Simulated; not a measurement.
# The substitutional impurity Br_F in MgF2 (P4_2/mnm) at charge 0, part 2 of 2

One charge state (0) of a substitutional impurity in MgF2 (P4_2/mnm), run in a cell of 72 host atoms with 1 F taken out and 1 Br put in.

Plane-wave PAW DFT, PBEsol; relaxation and single points of a defect supercell.

So far: The starting structure; Relaxation, PBEsol.

## 3. Single point on the relaxed structure

Level of this step: plane-wave PAW DFT, PBEsol; single point of a neutral defect supercell on the structure relaxed with PBEsol; PAW set soft_1.

Defect states can disperse in a cell of this size, so the energy is taken again at a 2×2×2 shifted mesh, on the relaxed structure. This run also reports how far each state near the gap is spread.

The sampling is now a 2×2×2 shifted mesh.

Contents of q0.point/input.yaml:

```yaml
crystal:
  checkpoint: "../q0.relax.run"
  host: checkpoint
basis:
  ecutwfc: 420
  xc_grid: 2
hamiltonian:
  xc: pbesol
  pseudopotentials: { kind: paw, paw: { folder: soft_1 }, xc_functional: pbe }
kpoints:
  mp_grid: { grid: [2, 2, 2], shift: [0.5, 0.5, 0.5] }
scf:
  occupations: { method: fermi_dirac, width: 0.01 }
  max_iter: 100
output:
  forces: true
  eigenvalues: true
  charged_corrections:
    epsilon: [2.03, 2.03, 2.06]
    static_epsilon: [5.73, 5.73, 4.84]
    defect_position: [0.401731, 0.598269, 0.5]
  eigenstates: { localisation: true }
  populations: true
  band_densities: [{ bands: [v1, v1] }, { bands: [c1, c1] }]
  write_density: true
  write_potential: true
  volumetric_format: npy
checkpoint:
  read: "../q0.relax.run"
  write: "../q0.point.run"
  compress: false
  write_wavefunctions: false
  write_every: 100000
```

On the command line:

```bash
dft run input.yaml --threads 4 --pin off --max-ram 7536MiB --backend cpu --events-out ev --progress --plain --runs-dir out
```

Numbers of over 12 decimals in the logs are rounded to 6 here.

The program printed:

```text
[...]
crystal.checkpoint: the structure is that of <dir>, a `relax` run, at its step 6: its result, under pbesol at a charge of 0 e; 72 atoms read, 0 with a starting moment; crystal.structure_sha256 for this input is
[...]
Crystal: 72 atoms, lattice volume = 791.292 Å³
Basis set: ecut = 420 eV, 15483 PW (Γ), exchange–correlation on 128×128×128 points (8 copies of the dense FFT grid, shifted against one another)
Bands: 360, of which v1, the nominal top of the filled ones, is band 288 counted from 1 (287 counted from 0)
Symmetry: 1 space group operations
[...]
k-points: 4 of 8 (time reversal used)
[...]
iter 1 solved again at ethr=2.95e-8 eV; its pass at ethr=3.10e-3 eV (dr2=1.70e-4 eV) is discarded
[...]
SCF iter   3: F=-86364.390988 eV  HF=-86364.390988 eV  |F-HF|=1.07e-8  |Δ(HF+E_count)|=   4.42e-7  Δρ=3.16e-6  dr2=4.03e-8  ethr=1.74e-11  ⟨swp⟩=11.5  Hψ=9184  notcnv=0
SCF 1 converged in 3 iterations: F = -86364.390988 eV  dr2 = 4.03e-8
[...]
SCF converged after 3 iterations
Free energy (F): -86364.390988 eV
[...]
Internal energy: -86364.390988 eV  (E = F + TS)
E sigma→0 (E₀):  -86364.390988 eV
Fermi energy:    7.085224 eV
[...]
--- Forces (eV/Å), atoms counted from 1 ---
  atom   1  Mg     0.00152806    -0.00015086     0.00039357
  atom   2  Mg     0.00131158    -0.00051170     0.00010090
  [... 6 atoms left out ...]
  atom   9  F     -0.00041993     0.00005436    -0.00012988
  [... 5 atoms left out ...]
  atom  15  F      0.00029382     0.00030094    -0.00009142
  [... 9 atoms left out ...]
  atom  25  Mg    -0.00072231     0.00111699    -0.00002411
  [... 2 atoms left out ...]
  atom  28  Br    -0.00383489    -0.00074906     0.00060127
  atom  29  F      0.00000945     0.00057717    -0.00019506
  [... 5 atoms left out ...]
  atom  35  F      0.00047963     0.00036849     0.00026411
  [... 12 atoms left out ...]
  atom  48  F      0.00039663    -0.00149384     0.00036880
  [... 13 atoms left out ...]
  atom  62  Mg    -0.00158063     0.00012135     0.00049744
  [... 5 atoms left out ...]
  atom  68  Mg    -0.00125679     0.00040017     0.00009167
  [... 2 atoms left out ...]
  atom  71  F      0.00184327     0.00121786     0.00043334
  [... 1 atom left out ...]
  max |Σ_I F_I| component: 4.05e-5 eV/Å
--- Band table (eV) ---
[...]
[... further k-points left out ...]
--- Löwdin populations: 72 sites ---
  site symbol       q [e]
     0     Mg      8.3450
     1     Mg      8.3437
  [... 6 atoms left out ...]
     8      F      7.7767
  [... 5 atoms left out ...]
    14      F      7.7767
  [... 9 atoms left out ...]
    24     Mg      8.3815
  [... 2 atoms left out ...]
    27     Br      7.6151
    28      F      7.7765
  [... 5 atoms left out ...]
    34      F      7.7765
  [... 12 atoms left out ...]
    47      F      7.7779
  [... 13 atoms left out ...]
    61     Mg      8.3801
  [... 5 atoms left out ...]
    67     Mg      8.3801
  [... 2 atoms left out ...]
    70      F      7.7766
  [... 1 atom left out ...]
  spilling = 0.004348 (of n_electrons = 576.000000)
--- Band densities, each state counted as filled ---
  window                                       electrons  max residual (eV)  cut levels
  bands: [v1, v1]                               2.000000            7.5e-10           0
  bands: [c1, c1]                               2.000000             2.4e-4           0
```

Wall time 86 s (4 threads of Arm Neoverse V1, shared host); peak memory 4.9 GiB; 5.7 min of CPU time.

In the SCF lines HF is the Harris–Foulkes energy and dr2 the Hartree energy of the density residual, in eV; the loop may stop once dr2 is under the threshold and the program's other checks hold. Hψ counts applications of the Hamiltonian.

Under PBEsol at a 2×2×2 shifted mesh the largest force component on this structure is 0.00 eV/Å.

From eigenstates.tsv, first k-point; energies on the run's zero. The participation number counts the atoms that a state is spread over, of 72; bands count from 0.

```tsv
spin	band	energy (eV)	occupation	participation	largest share on	share
both	282	2.137	2.00	28.4	F27	0.06
both	283	2.153	2.00	26.6	F70	0.08
both	284	2.310	2.00	38.2	F23	0.05
both	285	3.372	2.00	3.5	Br28	0.52
both	286	3.701	2.00	2.5	Br28	0.63
both	287	4.179	2.00	1.9	Br28	0.72
both	288	9.993	0.00	70.5	F45	0.02
both	289	11.184	0.00	54.4	F60	0.03
both	290	11.237	0.00	57.9	F5	0.03
both	291	11.325	0.00	62.5	F6	0.03
both	292	12.143	0.00	55.4	F60	0.03
```

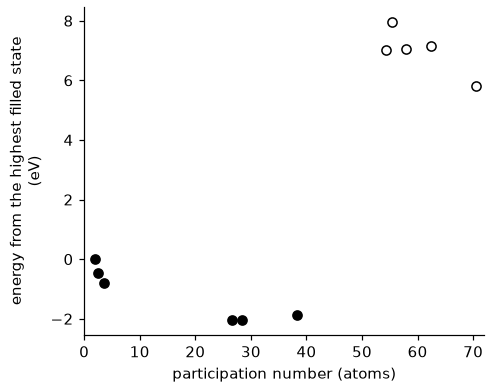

States next to the filling edge at the first k-point: energy against spread. Filled marks are occupied, open marks empty.

Under PBEsol at the first k-point of a 2×2×2 shifted mesh, the highest filled state is spread over 2 of 72 atoms, and the lowest empty one, 5.81 eV above it, is spread over 71 of 72 atoms.

Valence electrons by atom (Löwdin), nearest atoms first, with the excess over far atoms of the same element, which can also hold differences between inequivalent host sites (the log counts sites from 0):

```tsv
atom	distance from the centre (Å)	electrons	excess
Br28	0.28	7.615	-
Mg68	2.29	8.380	0.036
Mg62	2.29	8.380	0.036
Mg25	2.42	8.382	0.037
F48	2.69	7.778	0.002
F15	2.90	7.777	0.000
F9	2.90	7.777	0.000
F35	2.96	7.776	0.000
```

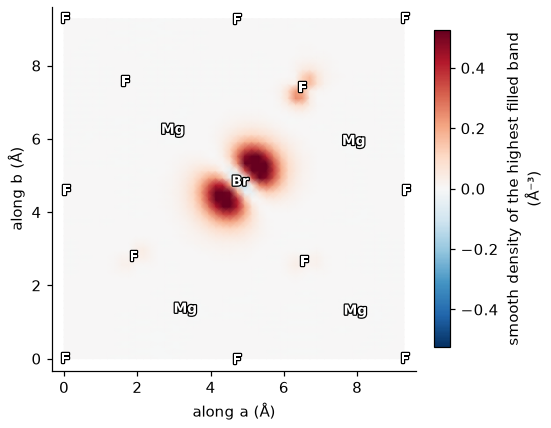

Smooth density of the highest filled band in the ab plane at fractional z = 0.500, through the centre, with atoms of Mg and F and Br within 0.45 Å of it.

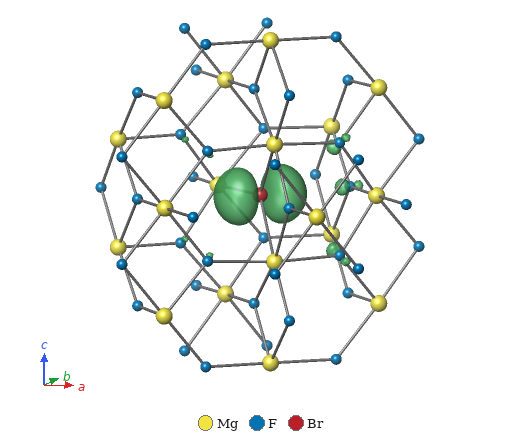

Surface of smooth density of the highest filled band = 0.13 Å⁻³, which holds about 50 % of the integral of its size. Atoms within 5.5 Å of the centre are drawn.

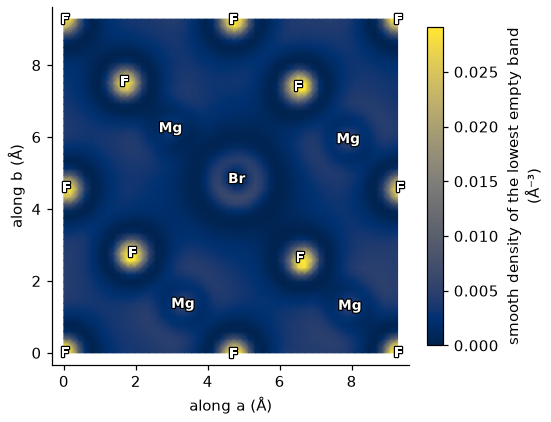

Smooth density of the lowest empty band in the ab plane at fractional z = 0.500, through the centre, with atoms of Mg and F and Br within 0.45 Å of it.

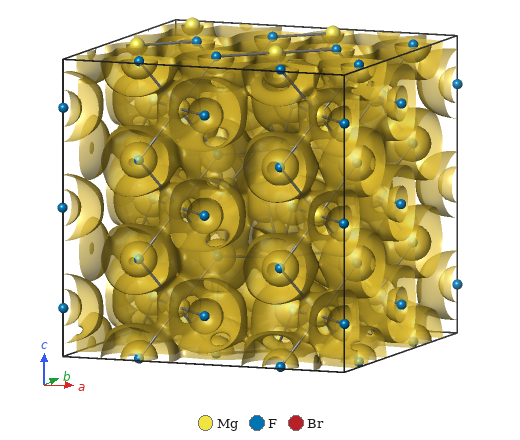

Surface of smooth density of the lowest empty band = 0.0025 Å⁻³, which holds about 70 % of the integral of its size. Bonds to atoms that aren't drawn are left out.

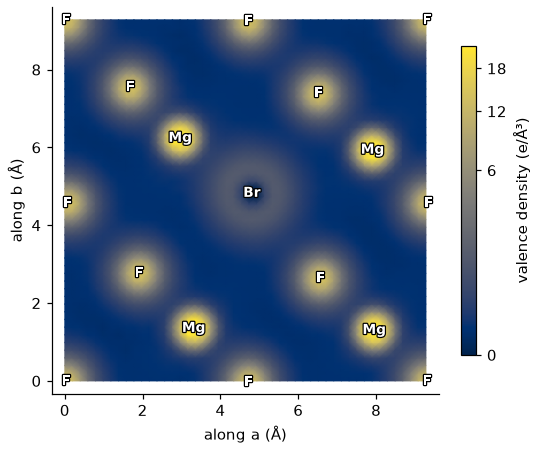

Valence density in the ab plane at fractional z = 0.500, through the centre, with atoms of Mg and F and Br within 0.45 Å of it. It is the smooth field of the valence electrons, not physical close to the nuclei. The colour scale is stretched toward low values.

From the caveats of place-levels on the PBEsol run of this state at a 2×2×2 shifted mesh, each cut to its opening words:

- charge 0: its displacements don't fall off away from the defect: farther atoms stand 0.064 Å off the host's places

## 4. Summary of results

| Quantity | Value |
| --- | --- |
| charge | 0 |
| total moment | none, the run has no spin polarisation |
| energy gained in the first finished relaxation of this state as set up | 4.09 eV, from the randomly displaced start |
| largest displacement from the ideal sites | 0.43 Å |
| neighbours of Br28 | Mg 2.32, Mg 2.39, Mg 2.39, F 2.81, F 2.86, F 2.86, F 2.88, F 2.88 Å |
| move of Br28 off its site | 0.28 Å |
| highest filled state at the first k-point | spread over 2 of 72 atoms |
| lowest empty state at the first k-point | 5.81 eV above it, spread over 71 of 72 atoms |

**Reading.** At charge 0 the cell relaxes by 4.09 eV from its start (a figure that depends in part on that start) in its first finished relaxation; after the last one (PBEsol) atoms stand up to 0.43 Å from the ideal sites; at the first k-point the highest filled state is spread over 2 of 72 atoms and the lowest empty one lies 5.81 eV above it. place-levels (PBEsol) holds charge 0 at 0 μB, and puts (+1/0) at 0.94 eV and (0/−1) at 6.94 eV (with band filling) above the valence top, with a gap of 6.89 eV. The energy fell by 4.086 eV from the randomly displaced start; against the sites as typed, Mg25 ends farthest off, by 0.43 Å, once the mean shift is taken out. What this leaves open: PBEsol makes the gap too small and tends to spread out bound carriers.

[Logs are printed without paths, hosts, clocks, repeated set-up lines and the standing remarks that a program may print on its own settings, such as how far it seeks lower states.]

[Hosts, paths, dates, database ids (printed as entryN), source tags and the programs' standing remarks are cut or masked in the printed files.]

[A defect's name tells the site on which it was built; relaxed atoms can leave that site.]

[For some hosts the program warned that the k-mesh of the response run may be too coarse for force constants and the static dielectric constant; such warnings are not shown here.]
